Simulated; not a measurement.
**Single-point calculation of CoO (part 1 of 4)**

- system: CoO (slab, 16 atoms in the cell)
- method: DFT, PBE, plane waves, PAW, spin-polarised

The structure derives from an entry of the Crystallography Open Database. Figures and captions count atoms from 1; the log counts them from 0 in places.

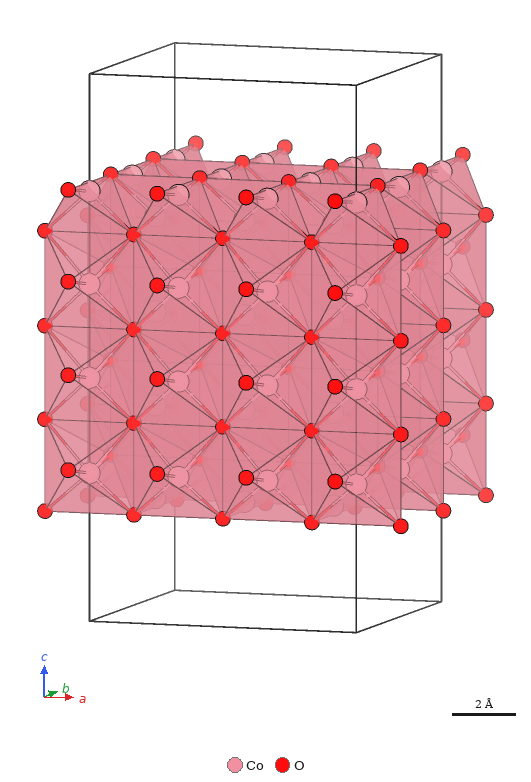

Figure 1. The input geometry (polyhedral view of the 3 × 2 repeat of the cell, with the vacuum cut short, seen slightly off an axis; polyhedra are completed across the faces of the cell). An atom can appear more than once, as a periodic image.

**Input**
```yaml
crystal:
  lattice:
    - [3.0160003058, 0.0, 0.0]
    - [0.0, 4.2144999098, 0.0]
    - [0.0, 0.0, 25.5560010703]
  atoms:
    - { symbol: Co, position: [0.5, 0.5, 0.3021385098], spin: 2.73 }
    - { symbol: O, position: [0.5, 0.0, 0.2907457111], spin: 0.35 }
    - { symbol: Co, position: [0.0, 0.0, 0.3411010094], spin: 2.73 }
    - { symbol: O, position: [0.0, 0.5, 0.3546597864], spin: 0.35 }
    - { symbol: Co, position: [0.5, 0.5, 0.4195977065], spin: 2.73 }
    - { symbol: O, position: [0.5, 0.0, 0.4068636403], spin: 0.35 }
    - { symbol: Co, position: [0.0, 0.0, 0.4616712124], spin: 2.73 }
    - { symbol: O, position: [0.0, 0.5, 0.4747712075], spin: 0.35 }
    - { symbol: Co, position: [0.5, 0.5, 0.5383286759], spin: 2.73 }
    - { symbol: O, position: [0.5, 0.0, 0.5252291108], spin: 0.35 }
    - { symbol: Co, position: [0.0, 0.0, 0.5804019264], spin: 2.73 }
    - { symbol: O, position: [0.0, 0.5, 0.5931358406], spin: 0.35 }
    - { symbol: Co, position: [0.5, 0.5, 0.6588991056], spin: 2.73 }
    - { symbol: O, position: [0.5, 0.0, 0.6453404983], spin: 0.35 }
    - { symbol: Co, position: [0.0, 0.0, 0.6978617141], spin: 2.73 }
    - { symbol: O, position: [0.0, 0.5, 0.709254345], spin: 0.35 }
basis:
  ecutwfc: 420
  ecutrho_ratio: 6
kpoints:
  mp_grid: { grid: [11, 8, 1] }
hamiltonian:
  xc: pbe
scf:
  occupations: { method: methfessel_paxton, width: 0.1 }
output:
  forces: true
  eigenvalues: true
magnetization:
  spin_polarized: true
efield:
  axis: 3
  dipole_correction: true
  ramp_width: 0.04
```

Run on 2 threads of AMD EPYC (Zen 5), 32 GiB of memory available, shared host.

Launch command:
```bash
dft run input.yaml --threads 2 --pin off --max-ram 5120MiB --backend cpu --events-out ev --progress --plain --runs-dir out
```

**Log**
```
Engine: dft, x86_64-unknown-linux-gnu
Pseudopotentials: kind: paw
Pseudopotential: Co, paw, valence charge 17, recommended cutoff 420 eV (normal), Co.paw
Pseudopotential: O, paw, valence charge 6, recommended cutoff 420 eV (normal), O.paw
Functional definition: PBE
  parameter kappa = 0.804
  parameter beta = 0.06672455060314922
  exchange = pbe_x(kappa = kappa, mu = beta*pi^2/3)
  correlation = pbe_c(beta = beta)
Crystal: 16 atoms, lattice volume = 324.841 Å³
Basis set: ecut = 420 eV, 6293 PW (Γ), exchange–correlation on 50×72×432 points (8 copies of the dense FFT grid, shifted against one another)
Bands: 126, of which v1, the nominal top of the filled ones, is band 92 counted from 1 (91 counted from 0)
Symmetry: 4 space group operations
k-points: 30 of 88
Non-local potential: Co, projectors of the file, l = 0: 3, l = 1: 2, l = 2: 3, l = 3: 1
Non-local potential: O, projectors of the file, l = 0: 2, l = 1: 2, l = 2: 1
PAW form: soft (Blöchl's): semilocal exchange-correlation on the pseudo side does not see the compensation charge
PAW one-centre angular grid: Co, 590 points (default); XC on 64 Gauss nodes
PAW one-centre angular grid: O, 110 points (default); XC on 64 Gauss nodes
Initial density: superposition of atomic densities (neutral atoms: chi_scale 0, normalization atom)
Starting moments: Σ|m| = 24.64 μB on 16 of 16 sites
Initial wavefunctions: pseudopotential atomic-orbital guess
Functional: x = pbe(κ = 0.804, μ = 0.2195149727645171), c = pbe(β = 0.06672455060314922)
```

Cost: the run behind this (16 atoms in its input) took 4.7 min on 2 threads of AMD EPYC 9R45 (Zen 5). The machine was shared with other jobs. The program was a development build.
